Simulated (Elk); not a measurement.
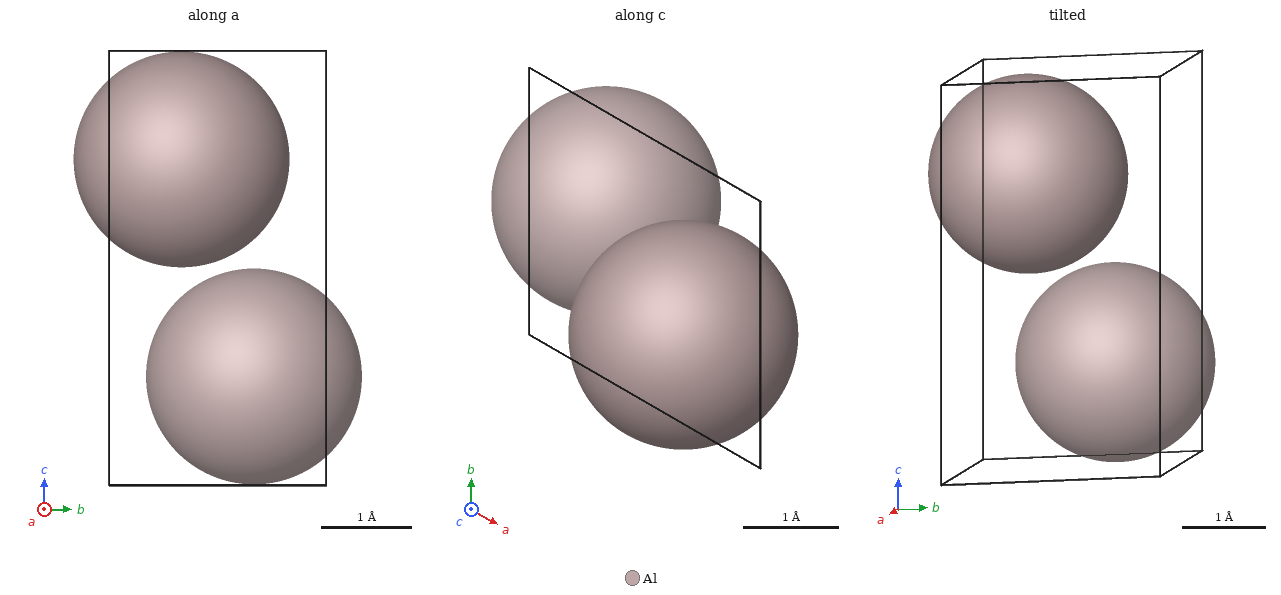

Structure drawing (space-filling), viewed along the a axis, along the c axis and slightly off an axis. The edges of the conventional unit cell are marked. Cell: a = 2.812 Å, b = 2.812 Å, c = 4.867 Å, α = 90.00°, β = 90.00°, γ = 120.00°.

The element is aluminium. The symmetry is that of P6_3/mmc (No. 194), on a primitive hexagonal lattice. The arrangement is known as hexagonal close-packed (Mg type). The cell holds two atoms.

Its origin is a structure listed in the Materials Project. Earlier steps of the study may have refined or changed the cell and positions. An electronic-structure calculation with Elk was run on it.

The Elk run behind this (2 atoms in its input) took 84 s of wall time on one thread (processor not recorded).
